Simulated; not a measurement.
## Run report: Si$_{2}$NH$_{7}$OF$_{2}$, single-point calculation

Si$_{2}$NH$_{7}$OF$_{2}$, computed with RKS PBE0-D4/def2-TZVPP.

The geometry is a transition state. The reaction was set up to form Si1–N8 and O2–H7 and to break Si1–O2 and H7–N8 (atoms counted from 1 in the order of the input); sticks are drawn by distance alone. The geometry comes from this level: PBE0-D4/def2-TZVP.

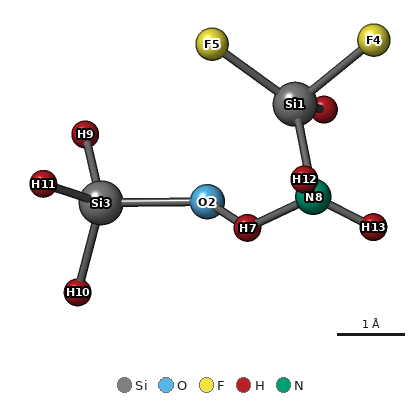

Fig. 1: The input geometry (ball-and-stick view, seen at a tilt; atoms are numbered from 1 in the order of the input).

### Input
```yaml
crystal:
  periodic: [false, false, false]
  atoms:
    - {symbol: Si, position_ang: [-0.383438, 1.259292, 0.349669]}
    - {symbol: O, position_ang: [0.102743, -0.427923, -0.653947]}
    - {symbol: Si, position_ang: [-0.631038, -1.886162, -0.865153]}
    - {symbol: F, position_ang: [-0.473014, 2.641148, 1.194440]}
    - {symbol: F, position_ang: [-1.314658, 0.364420, 1.287914]}
    - {symbol: H, position_ang: [-0.862114, 1.763104, -0.942318]}
    - {symbol: H, position_ang: [1.092519, -0.088820, -0.078661]}
    - {symbol: N, position_ang: [1.391548, 0.933131, 0.643866]}
    - {symbol: H, position_ang: [-2.048872, -1.661668, -1.243017]}
    - {symbol: H, position_ang: [0.061343, -2.627285, -1.952285]}
    - {symbol: H, position_ang: [-0.574121, -2.704754, 0.375693]}
    - {symbol: H, position_ang: [1.617347, 0.808032, 1.624121]}
    - {symbol: H, position_ang: [2.021753, 1.627386, 0.259779]}
basis:
  gaussian: {orbitals: def2-TZVPP}
hamiltonian: {xc: pbe0, dispersion: d4}
output: {orbitals: {seedname: orbitals}}
```

Run on 4 CPU threads and a GPU, shared host.

Command:
```bash
dft run in.yaml --threads 4 --pin off --events-out ev --progress --plain --max-ram 46080MiB --backend cuda --devices 0, --max-vram 37GiB
```

### The program's output
```
Functional definition: PBE0
  name "PBE0"
  cite "Adamo & Barone, J. Chem. Phys. 110, 6158 (1999) doi:10.1063/1.478522"
  cite "Perdew, Burke & Ernzerhof, Phys. Rev. Lett. 77, 3865 (1996) doi:10.1103/PhysRevLett.77.3865"
  parent pbe
  parameter a = 0.25
  parameter kappa = 0.804
  parameter beta = 0.06672455060314922
  exchange = (1 - a)*pbe_x(kappa = kappa, mu = beta*pi^2/3) + a*exact_x
  correlation = pbe_c(beta = beta)
1613 factors; their error is unknown
mean field evaluation 1: about -24824.4901 eV, gradient 7.8e1 eV
mean field evaluation 2: about -24813.6560 eV, gradient 1.1e2 eV
mean field evaluation 4: about -24833.7742 eV, gradient 6.0e0 eV
mean field evaluation 8: about -24833.8335 eV, gradient 5.5e-2 eV
mean field evaluation 16: about -24833.8916 eV, gradient 9.4e-5 eV
mean field -24833.89160831 eV, -912.6286835889 hartree, gradient 2.0e-5 eV, S^2 0.000000; 0 other end points of the search recorded, 0 dependent functions left out
reference -24833.89164367 eV, -912.6286848884 hartree; 34, 34 occupied and 272, 272 virtual orbitals, 1613 factors
Total energy: -24834.13886901 eV, -912.6377702521 hartree
```

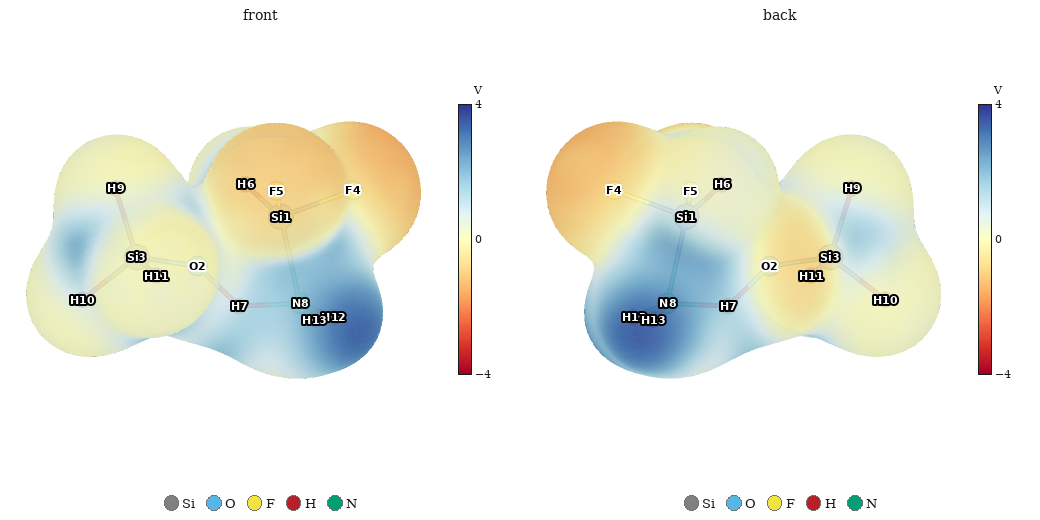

Fig. 2: The electrostatic potential painted on the density surface at 0.004 e/bohr³, seen at a tilt and from behind; red is negative and blue positive.

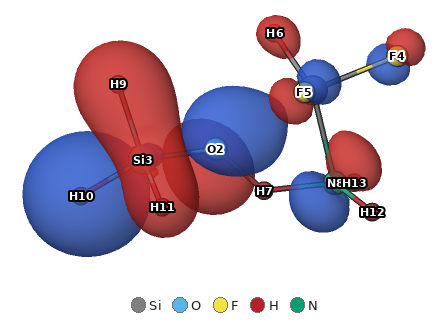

Fig. 3: The HOMO−1 at ±0.1 Å⁻³ᐟ² (red and blue are the two phases), seen at a tilt. Its weight (Hirshfeld) is mainly on O2 (30 %), Si3 (25 %), H10 (20 %) and H9 (10 %). Its energy is −8.84 eV.

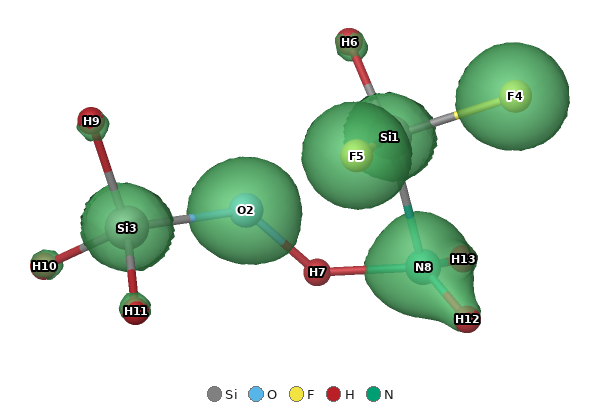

Fig. 4: Isosurface of the total electron density at 1.5 e/Å³ (green), seen at a tilt. At this value the surface falls into ten separate pieces. It is pinched off along the Si–F (1.60 Å), Si–O (1.65 Å) and Si–N (1.83 Å) contacts. On the grid the lowest density along these lines, outside the cores, is 1 e/Å³ (Si–F, 1.60 Å), 1 e/Å³ (Si–O, 1.65 Å), 0.78 e/Å³ (Si–N, 1.83 Å) and 2.3 e/Å³ (N–H, 1.01 Å).

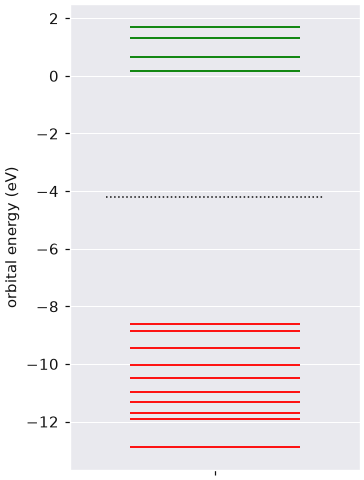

Fig. 5: Orbital energies near the frontier; the dotted line parts filled from empty levels, and levels within 0.02 eV of each other stand side by side. Highest filled −8.61 eV, lowest empty 0.18 eV, 8.79 eV apart.

### Summary

```json
{"quantity": "outcome", "value": "converged"}
{"quantity": "total energy", "value": "−24834.1389 eV"}
{"quantity": "mean-field energy", "value": "−24833.8916 eV"}
{"quantity": "dispersion energy", "value": "−0.2472 eV"}
{"quantity": "SCF solution under orbital rotations", "value": "stable"}
{"quantity": "HOMO", "value": "−8.61 eV"}
{"quantity": "LUMO", "value": "0.18 eV"}
{"quantity": "wall time", "value": "2.2 s (CPU time 2.9 s)"}
{"quantity": "peak memory", "value": "0.86 GiB"}
```

Hardware used: one NVIDIA H100 GPU, with 4 threads of AMD EPYC 7R13. The machine and GPU were shared with other jobs. The program was a development build.
